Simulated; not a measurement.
# Electron–phonon scattering in NbC (Fm-3m)

The plan: relax NbC (Fm-3m), check its phonons, and, if the lattice is stable, compute its Eliashberg function and ρ(T).

Program: an electronic-structure code. Level of theory: DFT PBE, scalar-relativistic, plane waves, PAW; PAW set soft_1. Results are calculated unless marked as measured.

**Measured values to reproduce.**

“Superconductivity and Fermi Surface Nesting in the Candidate Dirac Semimetal NbC” (2020, arxiv:2010.14259) reports for NbC, by specific heat, thermal relaxation (single crystal grown from Co flux): Sommerfeld coefficient γ (normal-state coefficient of the superconducting part, from s-wave fit) 3.01 mJ/(mol K²).

## Step 1: The starting structure

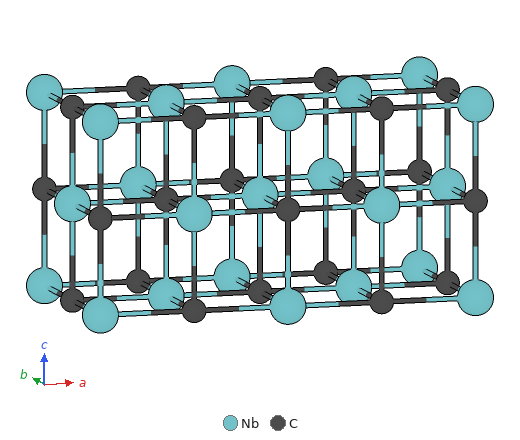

Start, viewed slightly off an axis; niobium teal, carbon dark grey. 2×1×1 cells are drawn. This picture shows the conventional cell, with its axes. Some periodic images of atoms are drawn too.

## Step 2: Relaxation

The structure is brought to rest under this functional.

input.yaml reads:

```yaml
crystal:
  lattice:
    - [0.0, 2.23455, 2.23455]
    - [2.23455, 0.0, 2.23455]
    - [2.23455, 2.23455, 0.0]
  atoms:
    - { symbol: Nb, position: [0.0, 0.0, 0.0] }
    - { symbol: C, position: [0.5, 0.5, 0.5] }
kpoints:
  mp_grid: { grid: [12, 12, 12] }
hamiltonian:
  xc: pbe
  pseudopotentials: { kind: paw, paw: { folder: soft_1 } }
scf:
  occupations: { method: gaussian, width: 0.1 }
output:
  forces: true
  stress: true
  eigenvalues: true
relax:
  adjacent_minimum: "off"
  f_tol: 0.005
  max_steps: 80
  cell: { stress_tol: 0.05 }
```

Launch:

```bash
$ dft run input.yaml --threads 16 --pin off --max-ram 92160MiB --backend cuda --events-out ev --progress --plain --runs-dir out --max-vram 78GiB
```

Numbers of over 12 decimals in the logs are rounded to 6 here.

What it wrote:

```text
Engine: dft, aarch64-unknown-linux-gnu
Pseudopotentials: kind: paw
Pseudopotential: Nb, paw, valence charge 13, recommended cutoff 420 eV (normal), soft_1/Nb.paw
Pseudopotential: C, paw, valence charge 4, recommended cutoff 420 eV (normal), soft_1/C.paw
Functional definition: PBE
  parameter kappa = 0.804
  parameter beta = 0.066725
  exchange = pbe_x(kappa = kappa, mu = beta*pi^2/3)
  correlation = pbe_c(beta = beta)
[...]
Crystal: 2 atoms, lattice volume = 22.315 Å³
Basis set: ecut = 420 eV, 411 PW (Γ), exchange–correlation on 48×48×48 points (8 copies of the dense FFT grid, shifted against one another)
Bands: 13, of which v1, the nominal top of the filled ones, is band 9 counted from 1 (8 counted from 0)
Symmetry: 48 space group operations
Space group: Fm-3m (ITA 225), of the structure as read, at distance tolerance 2.8e-5 Å
k-points: 72 of 1728
Non-local potential: Nb, projectors of the file, l = 0: 3, l = 1: 2, l = 2: 2, l = 3: 1
Non-local potential: C, projectors of the file, l = 0: 2, l = 1: 2, l = 2: 1
PAW form: soft (Blöchl's): semilocal exchange-correlation on the pseudo side does not see the compensation charge
PAW one-centre angular grid: Nb, 590 points (default); XC on 64 Gauss nodes
PAW one-centre angular grid: C, 110 points (default); XC on 64 Gauss nodes
Initial density: superposition of atomic densities (chi_scale 0.1, normalization cell, long waves kept (reshape's long-wave potential 0.00 eV rms))
Initial wavefunctions: pseudopotential atomic-orbital guess
[...]
Functional: x = pbe(κ = 0.804, μ = 0.219515), c = pbe(β = 0.066725)
SCF iter   1: F=—  HF=-4806.629134 eV  |F-HF|=—  |Δ(HF+E_count)|=         —  Δρ=1.67e-1  dr2=9.13e0  ethr=3.10e-3  ⟨swp⟩=5.0  Hψ=4554  notcnv=0
preconditioner: auto → none  [insulator: Δε(μ)=0.097 eV  Ē_g=10.650 eV  σ=0.100 eV  W_gap=0.51  n_scr=8 (ndim 8)  ℏωp=23.6 eV  f_vac=0.000  D(μ)=0.52/eV (n_scr^D=0)  ε∞_Penn≈5.9]
SCF iter   2: F=—  HF=-4804.598789 eV  |F-HF|=—  |Δ(HF+E_count)|=    2.03e0  Δρ=6.17e-2  dr2=1.16e0  ethr=3.10e-3  ⟨swp⟩=2.8  Hψ=2338  notcnv=0
[...]
SCF iter   8: F=-4804.340438 eV  HF=-4804.340438 eV  |F-HF|=3.27e-11  |Δ(HF+E_count)|=   6.11e-9  Δρ=3.80e-7  dr2=4.15e-11  ethr=1.60e-10  ⟨swp⟩=1.9  Hψ=2830  notcnv=0
SCF 1 converged in 8 iterations: F = -4804.340438 eV  dr2 = 4.15e-11
  greatest PAW one-centre occupation: 0.998 electrons in one spin orbital (limit 2), on the Nb atom at site 0 (counted from 0), in its partial waves of l = 0
relax step   1: F+E_penalty+E_count = -4804.34043770 eV  Δ(F+E_penalty+E_count) = +0.000e0 eV  max|allowed force component| = 6.355e-26 eV/Å  Δτ_max = 0.0000 Å  P = +3.345 GPa  Ω = 22.315 Å³  (8 SCF iters, dr2 threshold 1.00e-7 eV, accepted)
[...]
Crystal: 2 atoms, lattice volume = 22.680 Å³
Basis set: ecut = 420 eV, 459 PW (Γ), exchange–correlation on 48×48×48 points (8 copies of the dense FFT grid, shifted against one another)
[...]
iter 1 solved again at ethr=2.81e-5 eV; its pass at ethr=3.10e-3 eV (dr2=4.78e-3 eV) is discarded
SCF iter   1: F=—  HF=-4804.343012 eV  |F-HF|=—  |Δ(HF+E_count)|=         —  Δρ=3.93e-3  dr2=4.59e-3  ethr=2.81e-5  ⟨swp⟩=1.0  Hψ=5360  notcnv=0
preconditioner: auto → none  [metal: Δε(μ)=0.008 eV  Ē_g=9.225 eV  σ=0.100 eV  W_gap=0.04  n_scr=8 (ndim 8)  ℏωp=23.4 eV  f_vac=0.000  D(μ)=1.44/eV (n_scr^D=14)]
SCF iter   2: F=—  HF=-4804.342179 eV  |F-HF|=—  |Δ(HF+E_count)|=   8.33e-4  Δρ=1.59e-3  dr2=7.89e-4  ethr=2.70e-5  ⟨swp⟩=1.2  Hψ=958  notcnv=0
[...]
SCF iter   6: F=-4804.342015 eV  HF=-4804.342015 eV  |F-HF|=1.39e-10  |Δ(HF+E_count)|=   1.88e-9  Δρ=7.69e-7  dr2=1.69e-10  ethr=2.28e-11  ⟨swp⟩=1.8  Hψ=2533  notcnv=0
SCF 2 converged in 6 iterations: F = -4804.342015 eV  dr2 = 1.69e-10
relax step   2: F+E_penalty+E_count = -4804.34201525 eV  Δ(F+E_penalty+E_count) = -1.578e-3 eV  max|allowed force component| = 2.068e-25 eV/Å  Δτ_max = 0.0000 Å  P = -1.592 GPa  Ω = 22.680 Å³  energy of the carried Pulay correction = -3.380e-4 eV  (6 SCF iters, dr2 threshold 2.00e-7 eV, accepted)
[...]
Crystal: 2 atoms, lattice volume = 22.561 Å³
[...]
iter 1 solved again at ethr=2.91e-6 eV; its pass at ethr=3.10e-3 eV (dr2=4.94e-4 eV) is discarded
[...]
SCF iter   6: F=-4804.342728 eV  HF=-4804.342728 eV  |F-HF|=1.18e-11  |Δ(HF+E_count)|=  2.35e-10  Δρ=2.24e-7  dr2=1.42e-11  ethr=2.00e-12  ⟨swp⟩=1.0  Hψ=2496  notcnv=0
SCF 3 converged in 6 iterations: F = -4804.342728 eV  dr2 = 1.42e-11
relax step   3: F+E_penalty+E_count = -4804.34272804 eV  Δ(F+E_penalty+E_count) = -7.128e-4 eV  max|allowed force component| = 1.163e-25 eV/Å  Δτ_max = 0.0000 Å  P = -0.028 GPa  Ω = 22.561 Å³  energy of the carried Pulay correction = -2.284e-4 eV  (6 SCF iters, dr2 threshold 2.00e-7 eV, accepted)
[...]
iter 1 solved again at ethr=3.43e-8 eV; its pass at ethr=3.10e-3 eV (dr2=5.82e-6 eV) is discarded
SCF iter   1: F=—  HF=-4804.342931 eV  |F-HF|=—  |Δ(HF+E_count)|=         —  Δρ=7.13e-5  dr2=4.94e-8  ethr=3.43e-8  ⟨swp⟩=3.0  Hψ=7377  notcnv=0
[...]
SCF iter   2: F=—  HF=-4804.342958 eV  |F-HF|=—  |Δ(HF+E_count)|=   2.71e-5  Δρ=3.56e-5  dr2=1.10e-8  ethr=2.90e-10  ⟨swp⟩=2.5  Hψ=1435  notcnv=0
SCF iter   3: F=—  HF=-4804.342959 eV  |F-HF|=—  |Δ(HF+E_count)|=   6.28e-7  Δρ=1.49e-6  dr2=7.57e-11  ethr=6.44e-11  ⟨swp⟩=2.1  Hψ=1256  notcnv=0
iter 4 did not close the SCF: its close was put off for the readings that it lacked (scf_convergence_deferred on its scf_iter line)
[...]
iter 7 did not close the SCF: its close was put off for the readings that it lacked (scf_convergence_deferred on its scf_iter line)
SCF iter   7: F=-4804.342959 eV  HF=-4804.342959 eV  |F-HF|=9.09e-13  |Δ(HF+E_count)|=    0.00e0  Δρ=7.14e-10  dr2=1.31e-16  ethr=1.00e-12  ⟨swp⟩=1.0  Hψ=936  notcnv=0
SCF iter   8: F=-4804.342959 eV  HF=-4804.342959 eV  |F-HF|=9.09e-13  |Δ(HF+E_count)|=  9.09e-13  Δρ=2.74e-10  dr2=2.05e-17  ethr=1.00e-12  ⟨swp⟩=1.7  Hψ=2242  notcnv=0
SCF 4 converged in 8 iterations: F = -4804.342959 eV  dr2 = 2.05e-17
relax step   4: F+E_penalty+E_count = -4804.34295871 eV  Δ(F+E_penalty+E_count) = -2.307e-4 eV  max|allowed force component| = 2.587e-28 eV/Å  Δτ_max = 0.0000 Å  P = -0.015 GPa  Ω = 22.561 Å³  stress off target by 1.47e-2 GPa  SCF on the basis re-selected at this cell (its energy is not comparable with the rows above)  (8 SCF iters)
basis re-selected at this cell: Δ(F+E_penalty+E_count) = -2.307e-4 eV, ΔP = +0.013 GPa vs the last step (what re-selecting the basis moved, of the pressure what is left beyond the Pulay correction that the steps carried, after the strain that the cell walked since its last selection, with what the two solves' SCF thresholds leave and, on support functions, any second-order correction that the steps lacked; it is no m [...]
SCF converged after 8 iterations
Free energy (F): -4804.342959 eV
Harris-Foulkes:  -4804.342959 eV  (|F-HF|=9.09e-13)
Internal energy: -4804.335897 eV  (E = F + TS)
E sigma→0 (E₀):  -4804.339428 eV
Entropy (-TS):   -0.007062 eV (-3.531 meV/atom)
Fermi energy:    18.620782 eV
--- Per-component energies (eV) ---
  E_band       = -36.165337
  E_kinetic    = 459.622384
  E_local      = -654.988840  (includes V_loc(G=0)·N_el)
  E_nonlocal   = 115.511827
  E_hartree    = 213.921010
  E_xc         = -214.038481
  E_vxc        = -260.393574  (∫ρ·V_xc dr)
  E_paw        = -3180.956707  (= ΣΔE_a)
  E_vpaw       = -123.759206  (= ΣTr[D̂ρ^β])
  E_aug_tail   = 0.000052  (compensation charges beyond the density's cutoff)
  E_ewald      = -1543.407141
  E_smearing   = -0.007062  (= −TS)
  E_closure    = -0.000000  (closes the sum)
  Σ components = -4804.342959   (vs F -4804.342959, Δ=0.00e0)
--- Forces (eV/Å), atoms counted from 1 ---
  atom   1  Nb     0.00000000     0.00000000    -0.00000000
  atom   2  C      0.00000000     0.00000000     0.00000000
  max |Σ_I F_I| component: 6.27e-28 eV/Å
--- Stress (GPa, compression-positive) ---
       -0.014713      -0.000000      -0.000000
       -0.000000      -0.014713      -0.000000
       -0.000000      -0.000000      -0.014713
  P = ⅓ Tr σ = -0.0147 GPa (-0.147 kbar)
--- Band table (eV; the first three rows and the last of 72) ---
  k-point 0: bands = [... 5 lower, 17.3023, 17.3023, 17.3023, 18.3743, 18.3743, 18.3743, 18.9396, 18.9396]
  k-point 1: bands = [... 5 lower, 16.5704, 16.9088, 16.9088, 17.7630, 17.7630, 18.7685, 20.2867, 20.2867]
  k-point 2: bands = [... 5 lower, 15.3021, 15.7851, 15.7851, 18.1271, 18.1271, 19.2389, 22.0365, 22.0365]
  k-point 71: bands = [... 5 lower, 13.9981, 14.2382, 14.2382, 20.1082, 20.1082, 21.7774, 23.7146, 23.8773]
--- Relaxed structure (3 steps of the walk, 3 accepted, 1 SCFs on fresh bases) ---
  F+E_penalty+E_count = -4804.34295871 eV   max|allowed force component| = 2.587e-28 eV/Å   (the final SCF, on the basis selected at the relaxed cell)
  cell:  # Å, volume = 22.5608 Å³
    - [0, 2.242719, 2.242719]
    - [2.242719, 0, 2.242719]
    - [2.242719, 2.242719, 0]
  atoms:
    - { symbol: Nb, position: [0, 0, 0] }
    - { symbol: C, position: [0.5, 0.5, 0.5] }
```

Elapsed: 2.1 s, on 1 × NVIDIA GB200 with 16 threads of Arm Neoverse V2, shared host; peak memory 1 GiB; 6 s of CPU time.

The steps of the relaxation:

| step | energy less that of the first step (eV) | largest force component (eV/Å) | pressure (GPa) | volume (Å³) |
| --- | --- | --- | --- | --- |
| 1 | 0.0000 | 0.0000 | 3.35 | 22.32 |
| 2 | -0.0016 | 0.0000 | -1.59 | 22.68 |
| 3 | -0.0023 | 0.0000 | -0.03 | 22.56 |
| 4* | -0.0025 | 0.0000 | -0.01 | 22.56 |

Relaxation steps marked * repeat the geometry before them on a plane-wave basis chosen anew for their cell, so energy and pressure can jump there.

Forces are held to the 48 operations that the run works with; a distortion that breaks them can't arise in this run.

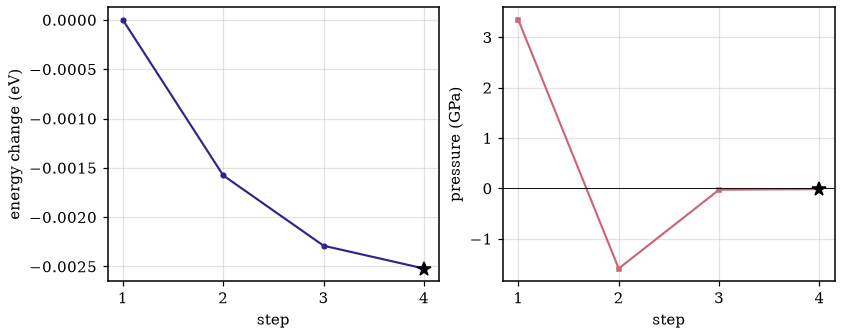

Energy and pressure along the relaxation. Stars mark steps on a basis chosen anew.

| conventional cell, symmetrised | before | after | change |
| --- | --- | --- | --- |
| a (Å) | 4.469 | 4.485 | +0.4 % |
| b (Å) | 4.469 | 4.485 | +0.4 % |
| c (Å) | 4.469 | 4.485 | +0.4 % |
| volume (Å³/atom) | 11.16 | 11.28 | +1.1 % |

Final coordinates:

```
Nb C
1.0
     0.00000    2.24272    2.24272
     2.24272    0.00000    2.24272
     2.24272    2.24272    0.00000
Nb C
1 1
Direct
  0.00000 0.00000 0.00000
  0.50000 0.50000 0.50000
```

Numbers from this step:

| Property | Result |
| --- | --- |
| pressure | -0.01471 GPa |
| volume per atom | 11.28 Å³/atom |
| metallic on mesh | yes |
| gap on the k-mesh | 0 eV |

The largest force is now zero by symmetry and the largest stress component 0.015 GPa, small enough for phonons.

[end of part 1 of 3]

[Logs are printed without paths, hosts, clocks, repeated set-up lines and the standing remarks that a program may print on its own settings, such as how far it seeks lower states.]

[Hosts, paths, dates, database ids (printed as entryN), source tags and the programs' standing remarks are cut or masked in the printed files.]
